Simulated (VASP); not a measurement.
# AgI: band edges, masses and strain, part 6 of 7

Aim: the gap of AgI, the masses at its band edges and their response to strain. The start is a computed cell from the Materials Project.

VASP 6.6.1, plane waves and PAW; the level of theory is named at each step.

So far, least gap on mesh and path (eV): step 3 (bands on a dense mesh, LDA) 0.539; step 5 (bands with spin-orbit coupling, LDA, spin-orbit coupling) 0.288; step 8 (bands on the mesh of the strain series, LDA) 0.539; step 10 (bands of the strained cell, strain hydrostatic -0.5 %, LDA) 0.501.

### 12. Bands of the strained cell, strain hydrostatic 0.5 %

Level of this step: LDA; plane waves and PAW (Ag, I) (VASP).

INCAR reads:

```
SYSTEM = AgI
PREC = Accurate
ENCUT = 400
EDIFF = 1E-06
NELM = 100
ISMEAR = 0
SIGMA = 0.02
LREAL = .FALSE.
ALGO = Normal
GGA = CA
NBANDS = 21
LASPH = .TRUE.
LORBIT = 11
LWAVE = .FALSE.
LCHARG = .FALSE.
KPAR = 4
ISIF = 2
```

POSCAR reads:

```
AgI
1.0
    0.0000000000      3.0999225000      3.0999225000
    3.0999225000      0.0000000000      3.0999225000
    3.0999225000      3.0999225000      0.0000000000
Ag I
1 1
Direct
    0.0000000000      0.0000000000      0.0000000000
    0.5000000000      0.5000000000      0.5000000000
```

KPOINTS reads:

```
Automatic mesh
0
Gamma
8 8 8
0 0 0
```

KPOINTS_OPT reads:

```
Line mode
16
Line-mode
Reciprocal
  0.00000000   0.00000000   0.00000000 GAMMA
  0.50000000   0.00000000   0.50000000 X

  0.50000000   0.00000000   0.50000000 X
  0.50000000   0.25000000   0.75000000 W

  0.50000000   0.25000000   0.75000000 W
  0.37500000   0.37500000   0.75000000 K

  0.37500000   0.37500000   0.75000000 K
  0.00000000   0.00000000   0.00000000 GAMMA

  0.00000000   0.00000000   0.00000000 GAMMA
  0.50000000   0.50000000   0.50000000 L

  0.50000000   0.50000000   0.50000000 L
  0.62500000   0.25000000   0.62500000 U

  0.62500000   0.25000000   0.62500000 U
  0.50000000   0.25000000   0.75000000 W

  0.50000000   0.25000000   0.75000000 W
  0.50000000   0.50000000   0.50000000 L

  0.50000000   0.50000000   0.50000000 L
  0.37500000   0.37500000   0.75000000 K

  0.62500000   0.25000000   0.62500000 U
  0.50000000   0.00000000   0.50000000 X
```

PAW data sets: Ag and I (LDA family, release 64).

Started as:

```
> mpirun -np 4 vasp_std
```

The log of the run:

```text
[... set-up lines as in an earlier step ...]
 entering main loop
       N       E                     dE             d eps       ncg     rms          rms(c)
DAV:   1     0.799189949049E+02    0.79919E+02   -0.65099E+03  1250   0.590E+02
DAV:   2    -0.295465339674E+01   -0.82874E+02   -0.76429E+02  1421   0.152E+02
DAV:   3    -0.594392153187E+01   -0.29893E+01   -0.29739E+01  1473   0.286E+01
DAV:   4    -0.598204701521E+01   -0.38125E-01   -0.38121E-01  1533   0.326E+00
[...]
DAV:   9    -0.588300450283E+01    0.52608E-04   -0.84915E-05  1621   0.105E-01    0.413E-02
DAV:  10    -0.588300612295E+01   -0.16201E-05   -0.12048E-05  1358   0.277E-02    0.107E-02
DAV:  11    -0.588300645437E+01   -0.33142E-06   -0.15706E-06  1395   0.724E-03
   1 F= -.58830065E+01 E0= -.58830065E+01  d E =-.878194E-29
 Start KPOINTS_OPT (optional k-point list driver)
k-point batch [1-29\160]
       N       E                     dE             ncg
DAV:   1     0.267335519256E+04   -0.82684E+04     1250
DAV:   2     0.253063180771E+03   -0.24203E+04     1383
DAV:   3     0.167401554174E+03   -0.85662E+02     1452
DAV:   4     0.166313802748E+03   -0.10878E+01     1581
DAV:   5     0.166299595040E+03   -0.14208E-01     1536
DAV:   6     0.166299187205E+03   -0.40784E-03     1497
DAV:   7     0.166299174308E+03   -0.12897E-04     1454
DAV:   8     0.166299173932E+03   -0.37534E-06     1024
[...]
k-point batch [146-160\160]
       N       E                     dE             ncg
DAV:   1     0.845212337817E+04   -0.67353E+04      638
DAV:   2     0.722035473258E+04   -0.12318E+04      710
DAV:   3     0.717837976893E+04   -0.41975E+02      771
DAV:   4     0.717781201156E+04   -0.56776E+00      809
DAV:   5     0.717780288841E+04   -0.91232E-02      841
DAV:   6     0.717780261024E+04   -0.27817E-03      749
DAV:   7     0.717780260081E+04   -0.94309E-05      801
DAV:   8     0.717780260050E+04   -0.30574E-06      567
```

It took 15 s on 4 MPI ranks of Intel Xeon 6975P-C (Granite Rapids), shared host; peak memory 0.64 GiB; 56 s of CPU time.

OUTCAR, selected parts (step 12):

```text
  Total       -2.1091038     -2.1091038     -2.1091038     -0.0000000      0.0000000     -0.0000000
  in kB      -56.7186702    -56.7186702    -56.7186702     -0.0000000      0.0000000     -0.0000000
  external PRESSURE =     -56.7186702 kB  Pullay stress =       0.0000000 kB

 POSITION                                       TOTAL-FORCE (eV/Angst)
 -----------------------------------------------------------------------------------
      0.00000      0.00000      0.00000        -0.000000      0.000000     -0.000000
      3.09992      3.09992      3.09992         0.000000     -0.000000      0.000000
 -----------------------------------------------------------------------------------
    total drift:                               -0.000000      0.000000      0.000000

  FREE ENERGIE OF THE ION-ELECTRON SYSTEM (eV)
  ---------------------------------------------------
  free  energy   TOTEN  =        -5.8830064544 eV

  energy  without entropy=       -5.8830064544  energy(sigma->0) =       -5.88300645

[... 2 parts as in an earlier step ...]

[... 1 further part left out ...]
[key lines of the parts left out:]
E-fermi :   4.2808
```

The run ends at a pressure of -5.67 GPa.

### 13. Strained cell, atoms relaxed, strain along x -0.5 %

INCAR, as its differences from that of step 12:

```diff
@@ -10,3 +10,3 @@
 GGA = CA
-NBANDS = 21
+NBANDS = 15
 LASPH = .TRUE.
@@ -16,2 +16,5 @@
 KPAR = 4
+IBRION = 2
+NSW = 30
 ISIF = 2
+EDIFFG = -0.003
```

POSCAR reads:

```
AgI
1.0
    0.0000000000      3.0845000000      3.0845000000
    3.0690775000      0.0000000000      3.0845000000
    3.0690775000      3.0845000000      0.0000000000
Ag I
1 1
Direct
    0.0000000000      0.0000000000      0.0000000000
    0.5000000000      0.5000000000      0.5000000000
```

KPOINTS is that of step 12.

Started as:

```
> mpirun -np 4 vasp_std
```

The log of the run:

```text
[... set-up lines as in an earlier step ...]
 entering main loop
       N       E                     dE             d eps       ncg     rms          rms(c)
DAV:   1     0.756059781386E+02    0.75606E+02   -0.68249E+03  1850   0.826E+02
DAV:   2    -0.341070545085E+01   -0.79017E+02   -0.73719E+02  2155   0.183E+02
DAV:   3    -0.598754385362E+01   -0.25768E+01   -0.25710E+01  2176   0.344E+01
DAV:   4    -0.602235101678E+01   -0.34807E-01   -0.34806E-01  2685   0.392E+00
[...]
DAV:  10    -0.592190997266E+01   -0.23895E-05   -0.14554E-05  2078   0.396E-02    0.162E-02
DAV:  11    -0.592191125182E+01   -0.12792E-05   -0.31560E-06  2218   0.104E-02    0.653E-03
DAV:  12    -0.592191109890E+01    0.15292E-06   -0.35144E-07  1221   0.436E-03
   1 F= -.59219111E+01 E0= -.59219111E+01  d E =-.592191E+01
[...]
reached required accuracy - stopping structural energy minimisation
```

Run time: 4 s. Hardware: 4 MPI ranks; peak memory 0.6 GiB.

From OUTCAR (step 13):

```text
  Total       -1.8853044     -1.9002606     -1.9002606      0.0000000      0.0000000      0.0000000
  in kB      -51.7231153    -52.1334353    -52.1334353      0.0000000      0.0000000      0.0000000
  external PRESSURE =     -51.9966620 kB  Pullay stress =       0.0000000 kB

 POSITION                                       TOTAL-FORCE (eV/Angst)
 -----------------------------------------------------------------------------------
      0.00000      0.00000      0.00000         0.000000     -0.000000     -0.000000
      3.06908      3.08450      3.08450         0.000000      0.000000      0.000000
 -----------------------------------------------------------------------------------
    total drift:                                0.000000      0.000000      0.000000

  FREE ENERGIE OF THE ION-ELECTRON SYSTEM (eV)
  ---------------------------------------------------
  free  energy   TOTEN  =        -5.9219110989 eV

  energy  without entropy=       -5.9219110989  energy(sigma->0) =       -5.92191110

[... 1 part as in an earlier step ...]

[... 3 further parts left out ...]
[key lines of the parts left out:]
E-fermi :   4.5361
```

The run keeps the 16 symmetry operations of its start, so it cannot find a distortion of lower symmetry.

The forces vanish from the start, and no atom moves.

### 14. Bands of the strained cell, strain along x -0.5 %

INCAR, as its differences from that of step 13:

```diff
@@ -10,3 +10,3 @@
 GGA = CA
-NBANDS = 15
+NBANDS = 21
 LASPH = .TRUE.
@@ -16,5 +16,2 @@
 KPAR = 4
-IBRION = 2
-NSW = 30
 ISIF = 2
-EDIFFG = -0.003
```

POSCAR is that of step 13.

KPOINTS is that of step 13.

KPOINTS_OPT reads:

```
Line mode
16
Line-mode
Reciprocal
  0.00000000   0.00000000   0.00000000 GAMMA
  0.50000000   0.00000000   0.50000000 X

  0.50000000   0.00000000   0.50000000 X
  0.75251888   0.25251888   0.50000000 Y

  0.75251888   0.25251888   0.50000000 Y
  0.75251888   0.37625944   0.37625944 S

  0.75251888   0.37625944   0.37625944 S
  0.00000000   0.00000000   0.00000000 GAMMA

  0.00000000   0.00000000   0.00000000 GAMMA
  0.00000000  -0.50000000  -0.50000000 Z

  0.00000000  -0.50000000  -0.50000000 Z
  0.24748112  -0.37625944  -0.37625944 S1

  0.24748112  -0.37625944  -0.37625944 S1
  0.50000000   0.00000000   0.00000000 N

  0.50000000   0.00000000   0.00000000 N
  0.50000000  -0.25000000   0.25000000 P

  0.50000000  -0.25000000   0.25000000 P
  0.24748112  -0.50000000  -0.25251888 Y1

  0.24748112  -0.50000000  -0.25251888 Y1
  0.00000000  -0.50000000  -0.50000000 Z

  0.50000000   0.00000000   0.50000000 X
  0.50000000  -0.25000000   0.25000000 P
```

Started as:

```
> mpirun -np 4 vasp_std
```

The log of the run:

```text
[... set-up lines as in an earlier step ...]
 entering main loop
       N       E                     dE             d eps       ncg     rms          rms(c)
DAV:   1     0.782568990348E+02    0.78257E+02   -0.65238E+03  2542   0.591E+02
DAV:   2    -0.293155346152E+01   -0.81188E+02   -0.75082E+02  2877   0.150E+02
DAV:   3    -0.598306229180E+01   -0.30515E+01   -0.30322E+01  2980   0.287E+01
DAV:   4    -0.602183011875E+01   -0.38768E-01   -0.38762E-01  3100   0.329E+00
[...]
DAV:   9    -0.592190942545E+01    0.51348E-04   -0.81555E-05  3352   0.102E-01    0.403E-02
DAV:  10    -0.592191077580E+01   -0.13503E-05   -0.10780E-05  2873   0.257E-02    0.108E-02
DAV:  11    -0.592191114673E+01   -0.37093E-06   -0.14610E-06  2846   0.674E-03
   1 F= -.59219111E+01 E0= -.59219111E+01  d E =-.146375E-11
 Start KPOINTS_OPT (optional k-point list driver)
k-point batch [1-59\176]
       N       E                     dE             ncg
DAV:   1     0.540579215190E+04   -0.19994E+05     2598
DAV:   2     0.656963470731E+03   -0.47488E+04     2818
DAV:   3     0.488572821513E+03   -0.16839E+03     3063
DAV:   4     0.486425948357E+03   -0.21469E+01     3121
DAV:   5     0.486389932187E+03   -0.36016E-01     3199
DAV:   6     0.486388833974E+03   -0.10982E-02     3013
DAV:   7     0.486388798287E+03   -0.35687E-04     3042
DAV:   8     0.486388797217E+03   -0.10705E-05     2096
DAV:   9     0.486388797098E+03   -0.11901E-06     1989
[...]
k-point batch [119-176\176]
       N       E                     dE             ncg
DAV:   1     0.559535135060E+04   -0.26010E+05     2556
DAV:   2     0.964023483544E+03   -0.46313E+04     2757
DAV:   3     0.808999724136E+03   -0.15502E+03     3081
DAV:   4     0.806977390441E+03   -0.20223E+01     3007
DAV:   5     0.806945531741E+03   -0.31859E-01     3189
DAV:   6     0.806944534506E+03   -0.99723E-03     2939
DAV:   7     0.806944503609E+03   -0.30897E-04     3011
DAV:   8     0.806944502652E+03   -0.95676E-06     2072
```

Wall time 14 s (4 MPI ranks); peak memory 0.75 GiB; 56 s of CPU time.

OUTCAR, selected parts (step 14):

```text
  Total       -1.8815707     -1.8964919     -1.8964919     -0.0000000      0.0000000     -0.0000000
  in kB      -51.6206812    -52.0300419    -52.0300419     -0.0000000      0.0000000     -0.0000000
  external PRESSURE =     -51.8935883 kB  Pullay stress =       0.0000000 kB

 POSITION                                       TOTAL-FORCE (eV/Angst)
 -----------------------------------------------------------------------------------
      0.00000      0.00000      0.00000         0.000000      0.000000      0.000000
      3.06908      3.08450      3.08450         0.000000      0.000000      0.000000
 -----------------------------------------------------------------------------------
    total drift:                                0.000000      0.000000      0.000000

  FREE ENERGIE OF THE ION-ELECTRON SYSTEM (eV)
  ---------------------------------------------------
  free  energy   TOTEN  =        -5.9219111467 eV

  energy  without entropy=       -5.9219111467  energy(sigma->0) =       -5.92191115

[... 1 part as in an earlier step ...]

[... 2 further parts left out ...]
[key lines of the parts left out:]
E-fermi :   4.4825
```

The run ends at a pressure of -5.19 GPa.

### 15. Strained cell, atoms relaxed, strain along x 0.5 %

INCAR, as its differences from that of step 14:

```diff
@@ -10,3 +10,3 @@
 GGA = CA
-NBANDS = 21
+NBANDS = 15
 LASPH = .TRUE.
@@ -16,2 +16,5 @@
 KPAR = 4
+IBRION = 2
+NSW = 30
 ISIF = 2
+EDIFFG = -0.003
```

POSCAR reads:

```
AgI
1.0
    0.0000000000      3.0845000000      3.0845000000
    3.0999225000      0.0000000000      3.0845000000
    3.0999225000      3.0845000000      0.0000000000
Ag I
1 1
Direct
    0.0000000000      0.0000000000      0.0000000000
    0.5000000000      0.5000000000      0.5000000000
```

KPOINTS is that of step 14.

Started as:

```
> mpirun -np 4 vasp_std
```

The log of the run:

```text
[... set-up lines as in an earlier step ...]
 entering main loop
       N       E                     dE             d eps       ncg     rms          rms(c)
DAV:   1     0.754108359888E+02    0.75411E+02   -0.68711E+03  1874   0.826E+02
DAV:   2    -0.348806635675E+01   -0.78899E+02   -0.73663E+02  2155   0.183E+02
DAV:   3    -0.597055094037E+01   -0.24825E+01   -0.24780E+01  2169   0.342E+01
DAV:   4    -0.600277903492E+01   -0.32228E-01   -0.32227E-01  2635   0.385E+00
[...]
DAV:  10    -0.590295008238E+01   -0.24775E-05   -0.15282E-05  2127   0.409E-02    0.163E-02
DAV:  11    -0.590295138768E+01   -0.13053E-05   -0.32177E-06  2176   0.105E-02    0.656E-03
DAV:  12    -0.590295123023E+01    0.15745E-06   -0.35300E-07  1235   0.440E-03
   1 F= -.59029512E+01 E0= -.59029512E+01  d E =-.590295E+01
[...]
reached required accuracy - stopping structural energy minimisation
```

The job ended after 4.4 s (4 MPI ranks; peak memory 0.63 GiB; 15 s of CPU time).

From OUTCAR (step 15):

```text
  Total       -2.0132209     -2.0029303     -2.0029303      0.0000000      0.0000000     -0.0000000
  in kB      -54.6829121    -54.4033997    -54.4033997      0.0000000      0.0000000     -0.0000000
  external PRESSURE =     -54.4965705 kB  Pullay stress =       0.0000000 kB

 POSITION                                       TOTAL-FORCE (eV/Angst)
 -----------------------------------------------------------------------------------
      0.00000      0.00000      0.00000         0.000000     -0.000000      0.000000
      3.09992      3.08450      3.08450         0.000000      0.000000     -0.000000
 -----------------------------------------------------------------------------------
    total drift:                                0.000000      0.000000      0.000000

  FREE ENERGIE OF THE ION-ELECTRON SYSTEM (eV)
  ---------------------------------------------------
  free  energy   TOTEN  =        -5.9029512302 eV

  energy  without entropy=       -5.9029512302  energy(sigma->0) =       -5.90295123

[... 2 parts as in an earlier step ...]

[... 2 further parts left out ...]
[key lines of the parts left out:]
E-fermi :   4.4304
```

The forces vanish from the start, and no atom moves.

### 16. Bands of the strained cell, strain along x 0.5 %

INCAR, as its differences from that of step 15:

```diff
@@ -10,3 +10,3 @@
 GGA = CA
-NBANDS = 15
+NBANDS = 21
 LASPH = .TRUE.
@@ -16,5 +16,2 @@
 KPAR = 4
-IBRION = 2
-NSW = 30
 ISIF = 2
-EDIFFG = -0.003
```

POSCAR is that of step 15.

KPOINTS is that of step 15.

KPOINTS_OPT reads:

```
Line mode
16
Line-mode
Reciprocal
  0.00000000   0.00000000   0.00000000 GAMMA
  0.50000000   0.00000000   0.50000000 X

  0.50000000   0.00000000   0.50000000 X
  0.25248137  -0.24751863   0.50000000 Y

  0.25248137  -0.24751863   0.50000000 Y
  0.00000000  -0.37375931   0.37375931 S

  0.00000000  -0.37375931   0.37375931 S
  0.00000000   0.00000000   0.00000000 GAMMA

  0.00000000   0.00000000   0.00000000 GAMMA
  0.00000000   0.50000000   0.50000000 Z

  0.00000000   0.50000000   0.50000000 Z
  0.00000000   0.37375931   0.62624069 S1

  0.00000000   0.37375931   0.62624069 S1
  0.00000000   0.00000000   0.50000000 N

  0.00000000   0.00000000   0.50000000 N
  0.50000000   0.25000000   0.75000000 P

  0.50000000   0.25000000   0.75000000 P
  0.25248137   0.50000000   0.75248137 Y1

  0.25248137   0.50000000   0.75248137 Y1
  0.00000000   0.50000000   0.50000000 Z

  0.50000000   0.00000000   0.50000000 X
  0.50000000   0.25000000   0.75000000 P
```

Started as:

```
> mpirun -np 4 vasp_std
```

The log of the run:

```text
[... set-up lines as in an earlier step ...]
 entering main loop
       N       E                     dE             d eps       ncg     rms          rms(c)
DAV:   1     0.799729958135E+02    0.79973E+02   -0.64674E+03  2574   0.587E+02
DAV:   2    -0.289800141742E+01   -0.82871E+02   -0.76395E+02  2854   0.152E+02
DAV:   3    -0.596451953090E+01   -0.30665E+01   -0.30493E+01  3041   0.289E+01
DAV:   4    -0.600240307380E+01   -0.37884E-01   -0.37878E-01  3072   0.328E+00
[...]
DAV:   9    -0.590294941310E+01    0.52633E-04   -0.82727E-05  3409   0.103E-01    0.406E-02
DAV:  10    -0.590295090985E+01   -0.14968E-05   -0.11439E-05  2823   0.265E-02    0.108E-02
DAV:  11    -0.590295127641E+01   -0.36656E-06   -0.14918E-06  2880   0.689E-03
   1 F= -.59029513E+01 E0= -.59029513E+01  d E =-.396172E-15
 Start KPOINTS_OPT (optional k-point list driver)
k-point batch [1-59\176]
       N       E                     dE             ncg
DAV:   1     0.532819350967E+04   -0.20536E+05     2574
DAV:   2     0.562167555474E+03   -0.47660E+04     2858
DAV:   3     0.396998110504E+03   -0.16517E+03     3033
DAV:   4     0.394853452281E+03   -0.21447E+01     3124
DAV:   5     0.394816339533E+03   -0.37113E-01     3211
DAV:   6     0.394815209615E+03   -0.11299E-02     2998
DAV:   7     0.394815173139E+03   -0.36476E-04     2986
DAV:   8     0.394815172047E+03   -0.10922E-05     2133
DAV:   9     0.394815171924E+03   -0.12241E-06     2009
[...]
k-point batch [119-176\176]
       N       E                     dE             ncg
DAV:   1     0.549184334857E+04   -0.25790E+05     2524
DAV:   2     0.859151097573E+03   -0.46327E+04     2762
DAV:   3     0.702379203432E+03   -0.15677E+03     3050
DAV:   4     0.700239076068E+03   -0.21401E+01     2989
DAV:   5     0.700197543702E+03   -0.41532E-01     3138
DAV:   6     0.700196227146E+03   -0.13166E-02     2900
DAV:   7     0.700196183815E+03   -0.43331E-04     3051
DAV:   8     0.700196182477E+03   -0.13385E-05     2151
DAV:   9     0.700196182351E+03   -0.12602E-06     1983
```

Run time: 14 s. Hardware: 4 MPI ranks; peak memory 0.77 GiB.

Parts of OUTCAR (step 16):

```text
  Total       -2.0094356     -1.9991915     -1.9991915     -0.0000000      0.0000000     -0.0000000
  in kB      -54.5800960    -54.3018470    -54.3018470     -0.0000000      0.0000000     -0.0000000
  external PRESSURE =     -54.3945967 kB  Pullay stress =       0.0000000 kB

 POSITION                                       TOTAL-FORCE (eV/Angst)
 -----------------------------------------------------------------------------------
      0.00000      0.00000      0.00000         0.000000      0.000000      0.000000
      3.09992      3.08450      3.08450         0.000000     -0.000000     -0.000000
 -----------------------------------------------------------------------------------
    total drift:                                0.000000      0.000000      0.000000

  FREE ENERGIE OF THE ION-ELECTRON SYSTEM (eV)
  ---------------------------------------------------
  free  energy   TOTEN  =        -5.9029512764 eV

  energy  without entropy=       -5.9029512764  energy(sigma->0) =       -5.90295128

[... 2 parts as in an earlier step ...]

[... 1 further part left out ...]
[key lines of the parts left out:]
E-fermi :   4.3714
```

Electronic bands along the path, in eV, zero at the valence-band top; v1 is the highest filled band, c1 the lowest empty one:

```
    point     v4     v3     v2     v1    c1    c2    c3    c4
        Γ  -3.11  -1.28  -1.28  -1.26  0.73  8.10  8.12  8.12
        X  -2.84  -2.69  -2.35  -2.31  0.53  5.55  8.98  9.53
        Y  -2.78  -2.51  -2.49  -1.93  2.94  5.80  6.83  6.92
        S  -2.87  -2.57  -2.37  -1.23  1.99  5.94  7.67  7.75
        Γ  -3.11  -1.28  -1.28  -1.26  0.73  8.10  8.12  8.12
        Z  -2.84  -2.69  -2.32  -2.32  0.55  5.57  8.94  9.61
       S1  -2.87  -2.57  -2.37  -1.23  1.99  5.94  7.67  7.75
        N  -2.91  -2.59  -0.03   0.00  3.25  5.25  5.29  5.62
        P  -2.77  -2.52  -2.52  -1.93  2.88  5.77  6.88  6.88
       Y1  -2.78  -2.51  -2.49  -1.93  2.94  5.80  6.83  6.92
        Z  -2.84  -2.69  -2.32  -2.32  0.55  5.57  8.94  9.61
jump to X  -2.84  -2.69  -2.35  -2.31  0.53  5.55  8.98  9.53
        P  -2.77  -2.52  -2.52  -1.93  2.88  5.77  6.88  6.88
```

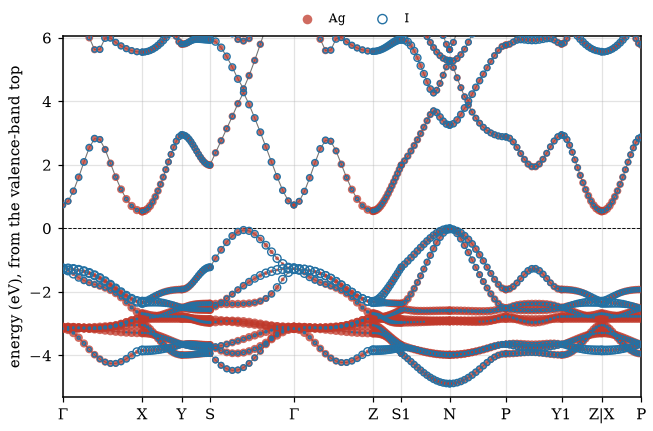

Electronic bands along the path; dots are coloured as in the legend, and their area grows with the weight.

Between step 8 and this run (strain along x 0.5 %) the value for the least gap on mesh and path moves from 0.539 eV to 0.533 eV.

(Continued in part 7 of 7.)

[Lines on the potential files, build, host, timing and source positions are cut from VASP's logs without a mark.]

[Logs are printed without paths, hosts, clocks, repeated set-up lines and the standing remarks that a program may print on its own settings, such as how far it seeks lower states.]

[Hosts, paths, dates, database ids (printed as entryN), source tags and the programs' standing remarks are cut or masked in the printed files.]

[In band tables of VASP the shares of atoms and orbitals are scaled to a sum of 1 inside the atoms' spheres.]
